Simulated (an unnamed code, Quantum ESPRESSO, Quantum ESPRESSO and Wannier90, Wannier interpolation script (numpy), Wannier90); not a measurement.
**FeNi: intrinsic Hall effects**

Aim: the intrinsic anomalous Hall and Nernst conductivities of FeNi, and how far they are converged.

Program: Quantum ESPRESSO and Wannier90. Level of theory: PBE, plane waves, spinors with spin–orbit coupling; Wannier interpolation. Results are calculated unless marked as measured.

### 1. The starting structure

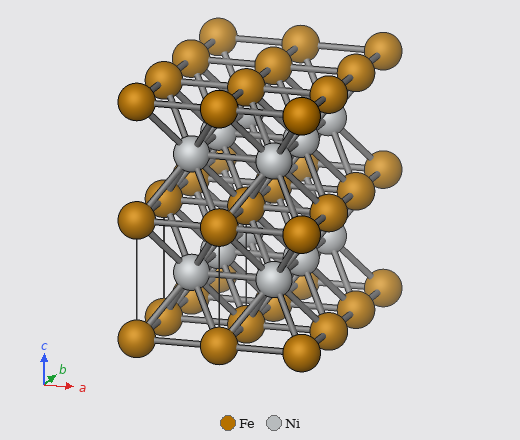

Start, viewed slightly off an axis; iron orange, nickel light grey. 2×3×2 cells are drawn. Some periodic images of atoms are drawn too.

The cell is taken from the Crystallography Open Database. 

### 2. SCF on spinors

Anomalous and spin Hall currents need spin–orbit coupling here, so the states are spinors from the start. The run fixes the density and the energy scale for the windows of the Wannier step. With the coupling on, the direction of the moments lowers the symmetry and decides which components may be finite.

Starting order: parallel moments, majority spin along (0.00, 0.00, 1.00).

Contents of scf.in:

```
&control
  calculation = 'scf', prefix = 'w', outdir = './tmp', pseudo_dir = './pseudo'
/
&system
  ibrav = 0, nat = 2, ntyp = 2
  ecutwfc = 66
  occupations = 'smearing', smearing = 'fd', degauss = 0.003675
  nbnd = 55
  noncolin = .true., lspinorb = .true.
  starting_magnetization(1) = 0.262, angle1(1) = 0.0000, angle2(1) = 0.0000
  starting_magnetization(2) = 0.083, angle1(2) = 0.0000, angle2(2) = 0.0000
/
&electrons
  conv_thr = 1e-09, mixing_beta = 0.4, mixing_mode = 'plain', electron_maxstep = 100
/
CELL_PARAMETERS angstrom
 2.53300000 0.00000000 0.00000000
 0.00000000 2.53300000 0.00000000
 0.00000000 0.00000000 3.58200000
ATOMIC_SPECIES
 Fe 1.0 Fe.upf
 Ni 1.0 Ni.upf
ATOMIC_POSITIONS crystal
 Fe 0.00000000 0.00000000 0.00000000
 Ni 0.50000000 0.50000000 0.50000000
K_POINTS automatic
 10 10 8 0 0 0
```

Command:

```sh
$ OMP_NUM_THREADS=1 mpirun -n 2 pw.x -nk 2 -in scf.in > scf.out
```

The log of the run:

```text
[excerpt: banner, timings and solver notes left out]
Program PWSCF v.7.5 starts
     bravais-lattice index     =            0
     lattice parameter (alat)  =       4.7867  a.u.
     unit-cell volume          =     155.0931 (a.u.)^3
     number of atoms/cell      =            2
     number of atomic types    =            2
     number of electrons       =        34.00
     number of Kohn-Sham states=           55
     kinetic-energy cutoff     =      66.0000  Ry
     charge density cutoff     =     264.0000  Ry
     scf convergence threshold =      1.0E-09
     mixing beta               =       0.4000
     number of iterations used =            8  plain     mixing
     Exchange-correlation= PBE
                           (   1   4   3   4   0   0   0)
     Noncollinear calculation with spin-orbit
     celldm(1)=   4.786676  celldm(2)=   0.000000  celldm(3)=   0.000000
     celldm(4)=   0.000000  celldm(5)=   0.000000  celldm(6)=   0.000000
     crystal axes: (cart. coord. in units of alat)
               a(1) = (   1.000000   0.000000   0.000000 )
               a(2) = (   0.000000   1.000000   0.000000 )
               a(3) = (   0.000000   0.000000   1.414133 )
     reciprocal axes: (cart. coord. in units 2 pi/alat)
               b(1) = (  1.000000  0.000000  0.000000 )
               b(2) = (  0.000000  1.000000  0.000000 )
               b(3) = (  0.000000  0.000000  0.707147 )
     PseudoPot. # 1 for Fe read from file:
     ./pseudo/Fe.upf
     Pseudo is Norm-conserving + core correction, Zval = 16.0
     Generated using ONCVPSP code by D. R. Hamann
     PseudoPot. # 2 for Ni read from file:
     ./pseudo/Ni.upf
     Pseudo is Norm-conserving + core correction, Zval = 18.0
     Generated using ONCVPSP code by D. R. Hamann
     atomic species   valence    mass     pseudopotential
     Fe               16.00     1.00000     Fe( 1.00)
     Ni               18.00     1.00000     Ni( 1.00)
     16 Sym. Ops., with inversion, found
   Cartesian axes
     site n.     atom                  positions (alat units)
         1        Fe     tau(   1) = (   0.0000000   0.0000000   0.0000000  )
         2        Ni     tau(   2) = (   0.5000000   0.5000000   0.7070667  )
     number of k points=   105  Fermi-Dirac smearing, width (Ry)=  0.0037
     Number of k-points >= 100: set verbosity='high' to print them.
     Dense  grid:    11259 G-vectors     FFT dimensions: (  25,  25,  36)
     Estimated max dynamical RAM per process >     165.09 MB
[... cut ...]
     estimated scf accuracy    <       0.00000001 Ry
     total magnetization       =    -0.00    -0.00     3.38 Bohr mag/cell
     absolute magnetization    =     3.71 Bohr mag/cell
     iteration # 12     ecut=    66.00 Ry     beta= 0.40
 ==============================================================================
     atom number    1 relative position :    0.0000   0.0000   0.0000
     charge :    14.485653  (integrated on a sphere of radius 0.412)
     magnetization :          0.000000    0.000000    2.784143
     magnetization/charge:    0.000000    0.000000    0.192200
     polar coord.: r, theta, phi [deg] :     2.784143    0.000000  360.000000
 ==============================================================================
 ==============================================================================
     atom number    2 relative position :    0.5000   0.5000   0.7071
     charge :    16.819651  (integrated on a sphere of radius 0.412)
     magnetization :          0.000000    0.000000    0.696301
     magnetization/charge:    0.000000    0.000000    0.041398
     polar coord.: r, theta, phi [deg] :     0.696301    0.000000  360.000000
 ==============================================================================
     End of self-consistent calculation
     Number of k-points >= 100: set verbosity='high' to print the bands.
     the Fermi energy is    18.0711 ev
!    total energy              =    -586.00882239 Ry
     estimated scf accuracy    <          3.9E-10 Ry
     smearing contrib. (-TS)   =      -0.00069053 Ry
     internal energy E=F+TS    =    -586.00813185 Ry
     The total energy is F=E-TS. E is the sum of the following terms:
     one-electron contribution =    -273.15220820 Ry
     hartree contribution      =     157.62973642 Ry
     xc contribution           =     -78.33612856 Ry
     ewald contribution        =    -392.14953151 Ry
     total magnetization       =     0.00    -0.00     3.38 Bohr mag/cell
     absolute magnetization    =     3.71 Bohr mag/cell
     convergence has been achieved in  12 iterations
     XML data file, charge density, pseudopotentials, collected wavefunctions
     Called by init_run:
     Called by electrons:
     Called by c_bands:
     Called by *egterg:
     Called by h_psi:
                                        0.00s GPU  (    2178 calls)
     General routines
     Parallel routines
=------------------------------------------------------------------------------=
   JOB DONE.
=------------------------------------------------------------------------------=
=------------------------------------------------------------------------------=
   JOB DONE.
=------------------------------------------------------------------------------=
```

Wall time 3.6 min (2 MPI ranks of Arm Neoverse N1, shared host).

This step gave:

```yaml
fermi_energy: 18.07 eV
magnetization: 0, 0, 3.38 μB
absolute_magnetization: 3.71 μB
```

Spin moment in the sphere by atom:

```csv
atom,x (μB),y (μB),z (μB),size
Fe1,0.00,0.00,2.78,2.78
Ni2,0.00,0.00,0.70,0.70
```

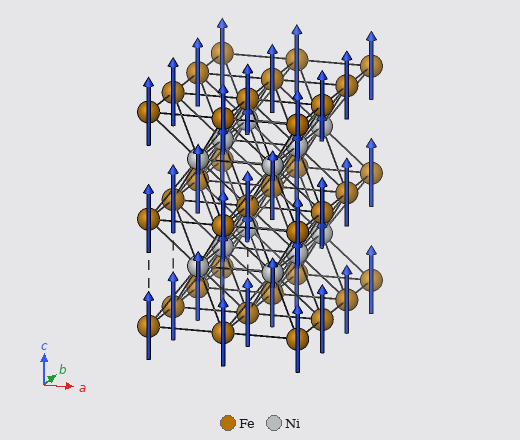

Spin moment in the sphere as arrows, the longest 2.78 μB. Each arrow also spans its atom, so small moments look longer than they are. 2×3×2 cells are drawn. Some periodic images of atoms are drawn too.

The run ends ferromagnetic, in the typed pattern.

### 3. Reference path

A path that lies mostly off the mesh serves as the test of the interpolation.

Contents of bands.in:

```
&control
  calculation = 'bands', prefix = 'w', outdir = './tmp', pseudo_dir = './pseudo', verbosity = 'low'
/
&system
  ibrav = 0, nat = 2, ntyp = 2
  ecutwfc = 66
  occupations = 'smearing', smearing = 'fd', degauss = 0.003675
  nbnd = 55
  noncolin = .true., lspinorb = .true.
  starting_magnetization(1) = 0.262, angle1(1) = 0.0000, angle2(1) = 0.0000
  starting_magnetization(2) = 0.083, angle1(2) = 0.0000, angle2(2) = 0.0000
/
&electrons
  conv_thr = 1e-09, mixing_beta = 0.4, mixing_mode = 'plain', electron_maxstep = 100, diago_full_acc = .true.
/
CELL_PARAMETERS angstrom
 2.53300000 0.00000000 0.00000000
 0.00000000 2.53300000 0.00000000
 0.00000000 0.00000000 3.58200000
ATOMIC_SPECIES
 Fe 1.0 Fe.upf
 Ni 1.0 Ni.upf
ATOMIC_POSITIONS crystal
 Fe 0.00000000 0.00000000 0.00000000
 Ni 0.50000000 0.50000000 0.50000000
K_POINTS crystal_b
6
 0.00000000 0.00000000 0.00000000 10
 0.00000000 0.50000000 0.00000000 10
 0.50000000 0.50000000 0.00000000 10
 0.00000000 0.00000000 0.00000000 10
 0.00000000 0.00000000 0.50000000 10
 0.00000000 0.50000000 0.50000000 10
```

Command:

```sh
$ OMP_NUM_THREADS=1 mpirun -n 2 pw.x -nk 2 -in bands.in > bands.out
```

The log of the run:

```text
[excerpt: banner, timings and solver notes left out]
[banner, memory and clock lines left out]
     bravais-lattice index     =            0
     lattice parameter (alat)  =       4.7867  a.u.
     unit-cell volume          =     155.0931 (a.u.)^3
     number of atoms/cell      =            2
     number of atomic types    =            2
     number of electrons       =        34.00
     number of Kohn-Sham states=           55
     kinetic-energy cutoff     =      66.0000  Ry
     charge density cutoff     =     264.0000  Ry
     Exchange-correlation= PBE
[...]
-86.0682 -85.2584 -70.6435 -67.6379 -47.5622 -47.3004 -45.5842 -45.2263
   -44.9484 -44.7054 -37.3458 -37.0545 -36.1624 -33.9391 -33.4885 -33.0557
    12.7908  13.1899  13.9152  14.0025  15.0876  15.2271  15.4000  15.4865
    16.5162  16.6293  16.8685  17.1249  17.2211  17.2423  17.2985  17.6171
    17.6331  17.6836  17.7296  17.7410  18.6386  19.6108  19.7629  19.9899
    23.4727  23.9773  24.6971  25.1832  38.5938  38.7618  38.8631  39.0116
    41.1170  41.1678  41.3810  41.5935  42.2262  42.3647  42.7129
     XML data file, pseudopotentials, collected wavefunctions
                                        0.00s GPU  (    1000 calls)
                                        0.00s GPU  (    1000 calls)
```

Run time: 58 s. Hardware: 2 MPI ranks; 1.9 min of CPU time.

### 4. States on the Wannier mesh

This interface needs every point of a uniform mesh, without symmetry, and many empty states for the outer window.

Contents of nscf.in:

```
&control
  calculation = 'nscf', prefix = 'w', outdir = './tmp', pseudo_dir = './pseudo', verbosity = 'low'
/
&system
  ibrav = 0, nat = 2, ntyp = 2
  ecutwfc = 66
  occupations = 'smearing', smearing = 'fd', degauss = 0.003675
  nbnd = 90
  noncolin = .true., lspinorb = .true.
  starting_magnetization(1) = 0.262, angle1(1) = 0.0000, angle2(1) = 0.0000
  starting_magnetization(2) = 0.083, angle1(2) = 0.0000, angle2(2) = 0.0000
  nosym = .true., noinv = .true.
/
&electrons
  conv_thr = 1e-09, mixing_beta = 0.4, mixing_mode = 'plain', electron_maxstep = 100, diago_full_acc = .true.
/
CELL_PARAMETERS angstrom
 2.53300000 0.00000000 0.00000000
 0.00000000 2.53300000 0.00000000
 0.00000000 0.00000000 3.58200000
ATOMIC_SPECIES
 Fe 1.0 Fe.upf
 Ni 1.0 Ni.upf
ATOMIC_POSITIONS crystal
 Fe 0.00000000 0.00000000 0.00000000
 Ni 0.50000000 0.50000000 0.50000000
K_POINTS crystal
100
 0.0000000000 0.0000000000 0.0000000000 0.01000000
 0.0000000000 0.0000000000 0.2500000000 0.01000000
 0.0000000000 0.0000000000 0.5000000000 0.01000000
 ... (the rest of the uniform mesh)
```

Command:

```sh
$ OMP_NUM_THREADS=1 mpirun -n 2 pw.x -nk 2 -in nscf.in > nscf.out
```

The log of the run:

```text
[excerpt: banner, timings and solver notes left out]
[banner, memory and clock lines left out]
     bravais-lattice index     =            0
     lattice parameter (alat)  =       4.7867  a.u.
     unit-cell volume          =     155.0931 (a.u.)^3
     number of atoms/cell      =            2
     number of atomic types    =            2
     number of electrons       =        34.00
     number of Kohn-Sham states=           90
     kinetic-energy cutoff     =      66.0000  Ry
     charge density cutoff     =     264.0000  Ry
[...]
new r_m :   0.4125 (alat units)  1.9744 (a.u.) for type    2
     The potential is recalculated from file :
     ./tmp/w.save/charge-density
     Starting wfcs are   40 randomized atomic wfcs +   50 random wfcs
     Band Structure Calculation
     End of band structure calculation
     Number of k-points >= 100: set verbosity='high' to print the bands.
     the Fermi energy is    18.0878 ev
     (compare with:    18.0711 eV, computed in scf)
     XML data file, pseudopotentials, collected wavefunctions
                                        0.00s GPU  (    1787 calls)
                                        0.00s GPU  (    1787 calls)
```

It took 4 min on 2 MPI ranks.

### 5. The interface to Wannier90

Overlaps between neighbouring points give spreads and the position operator; the spin matrices serve the spin current.

Contents of pw2wan.in:

```
&inputpp
  outdir = './tmp', prefix = 'w', seedname = 'w'
  write_mmn = .true., write_amn = .true., write_spn = .true., spn_formatted = .true.
/
```

Command:

```sh
$ OMP_NUM_THREADS=1 mpirun -n 2 pw2wannier90.x -in pw2wan.in > pw2wannier90.out
```

The log of the run:

```text
[excerpt: banner, timings and solver notes left out]
[banner, memory and clock lines left out]
     Reading nscf_save data
     ./tmp/w.save/
     IMPORTANT: XC functional enforced from input :
     Exchange-correlation= PBE
                           (   1   4   3   4   0   0   0)
     Any further DFT definition will be discarded
     Please, verify this is what you really want
     Reading collected, re-writing distributed wavefunctions
      Spin CASE ( non-collinear )
  Wannier mode is: standalone
  -----------------
  *** Reading nnkp
  -----------------
[...]
0.000000    0.000000    0.000000  1  1  1    1.000000
[... cut ...]
  *** Compute  A projections
  Number of local k points =      100
  AMN calculated
  ---------------
  *** Compute  M
  ---------------
  Number of local k points =      100
  MMN calculated
  ------------------
  *** Compute  Spin
  ------------------
  Number of local k points =      100
  SPIN calculated
  *** Orbital terms are not computed
  *** SHC terms are not computed
  ----------------
  *** Write bands
  ----------------
  *** Plot info is not printed
  *** Parity info is not printed
  ------------
  *** Stop pp
  ------------
     Internal routines:
     Internal routines:
```

The job ended after 59 s (2 MPI ranks; 2 min of CPU time).

### 6. Wannier90

The subspace is chosen for smoothness across the zone with the frozen states kept; with no localisation steps the functions are the projections of the trial orbitals on that subspace.

Contents of w.win:

```
num_wann = 36
num_bands = 74
exclude_bands = 1-16
dis_win_max = 70.14
dis_froz_max = 21.07
dis_num_iter = 40
dis_conv_tol = 1e-7
dis_mix_ratio = 0.8
num_iter = 0
conv_tol = 1e-6
conv_window = 4
num_print_cycles = 50
guiding_centres = true
spinors = true
spn_formatted = true
write_u_matrices = true
begin projections
f=0.000000,0.000000,0.000000:s;p;d
f=0.500000,0.500000,0.500000:s;p;d
end projections
begin unit_cell_cart
ang
 2.53300000 0.00000000 0.00000000
 0.00000000 2.53300000 0.00000000
 0.00000000 0.00000000 3.58200000
end unit_cell_cart
begin atoms_frac
Fe 0.00000000 0.00000000 0.00000000
Ni 0.50000000 0.50000000 0.50000000
end atoms_frac
mp_grid = 5 5 4
begin kpoints
 0.0000000000 0.0000000000 0.0000000000
 0.0000000000 0.0000000000 0.2500000000
 0.0000000000 0.0000000000 0.5000000000
 ... (the rest of the uniform mesh)
end kpoints
```

Command:

```sh
$ OMP_NUM_THREADS=1 mpirun -n 2 wannier90.x w > wannier90.out
```

The log of the run:

```text
[excerpt: banners, tables of k-points and intermediate centres left out]
                                    SYSTEM
                                    ------
                              Lattice Vectors (Ang)
                    a_1     2.533000   0.000000   0.000000
                    a_2     0.000000   2.533000   0.000000
                    a_3     0.000000   0.000000   3.582000
                   Unit Cell Volume:      22.98243  (Ang^3)
                        Reciprocal-Space Vectors (Ang^-1)
                    b_1     2.480531   0.000000   0.000000
                    b_2     0.000000   2.480531   0.000000
                    b_3     0.000000   0.000000   1.754100
 *----------------------------------------------------------------------------*
 |   Site       Fractional Coordinate          Cartesian Coordinate (Ang)     |
 +----------------------------------------------------------------------------+
 | fe   1   0.00000   0.00000   0.00000   |    0.00000   0.00000   0.00000    |
 | ni   1   0.50000   0.50000   0.50000   |    1.26650   1.26650   1.79100    |
 *----------------------------------------------------------------------------*
                                ------------
                                K-POINT GRID
[... cut ...]
  WF centre and spread   18  (  0.000000, -0.000000, -0.000000 )     0.58352861
  WF centre and spread   19  (  1.266500,  1.266500,  1.791000 )     1.50788105
  WF centre and spread   20  (  1.266500,  1.266500,  1.791000 )     1.47946418
  WF centre and spread   21  (  1.266500,  1.266500,  1.791000 )     1.45796052
  WF centre and spread   22  (  1.266500,  1.266500,  1.791000 )     1.43585284
  WF centre and spread   23  (  1.266500,  1.266500,  1.791000 )     1.42306785
  WF centre and spread   24  (  1.266500,  1.266500,  1.791000 )     1.41662949
  WF centre and spread   25  (  1.266500,  1.266500,  1.791000 )     1.42306785
  WF centre and spread   26  (  1.266500,  1.266500,  1.791000 )     1.41662949
  WF centre and spread   27  (  1.266500,  1.266500,  1.791000 )     0.47819991
  WF centre and spread   28  (  1.266500,  1.266500,  1.791000 )     0.49122247
  WF centre and spread   29  (  1.266500,  1.266500,  1.791000 )     0.48283714
  WF centre and spread   30  (  1.266500,  1.266500,  1.791000 )     0.49350378
  WF centre and spread   31  (  1.266500,  1.266500,  1.791000 )     0.48283714
  WF centre and spread   32  (  1.266500,  1.266500,  1.791000 )     0.49350378
  WF centre and spread   33  (  1.266500,  1.266500,  1.791000 )     0.47270342
  WF centre and spread   34  (  1.266500,  1.266500,  1.791000 )     0.48468668
  WF centre and spread   35  (  1.266500,  1.266500,  1.791000 )     0.48270472
  WF centre and spread   36  (  1.266500,  1.266500,  1.791000 )     0.49413190
  Sum of centres and spreads ( 22.797000, 22.797000, 32.238000 )    34.28983295
         Spreads (Ang^2)       Omega I      =    18.643114506
        ================       Omega D      =     0.000011867
                               Omega OD     =    15.646706576
    Final Spread (Ang^2)       Omega Total  =    34.289832949
 Writing checkpoint file w.chk... done
 *---------------------------------------------------------------------------*
 |                               PLOTTING                                    |
 *---------------------------------------------------------------------------*
 *===========================================================================*
 *===========================================================================*
 All done: wannier90 exiting
```

Hardware: 2 MPI ranks.

Wannier90's subspace iteration was stopped at its cap, which is common practice; the check of the interpolation is the first test of the model.

This step gave:

```yaml
gauge_invariant_spread: 18.64 Å²
diagonal_spread: 1.19e-5 Å²
off_diagonal_spread: 15.65 Å²
total_spread: 34.29 Å²
```

(Part 1 of 3 ends here.)

[Logs and program files are shortened in this print: banners, set-up blocks, solver, clock and traceback lines can be left out without a mark of their own.]

[Logs are printed without paths, hosts, clocks, repeated set-up lines and the standing remarks that a program may print on its own settings, such as how far it seeks lower states.]

[Hosts, paths, dates, database ids (printed as entryN), source tags and the programs' standing remarks are cut or masked in the printed files.]

[Where a cell is said to come from a database of computed structures, the database is the Materials Project.]

[Lattice constants of own cells that a recipe calls measured were typed without a cited source.]
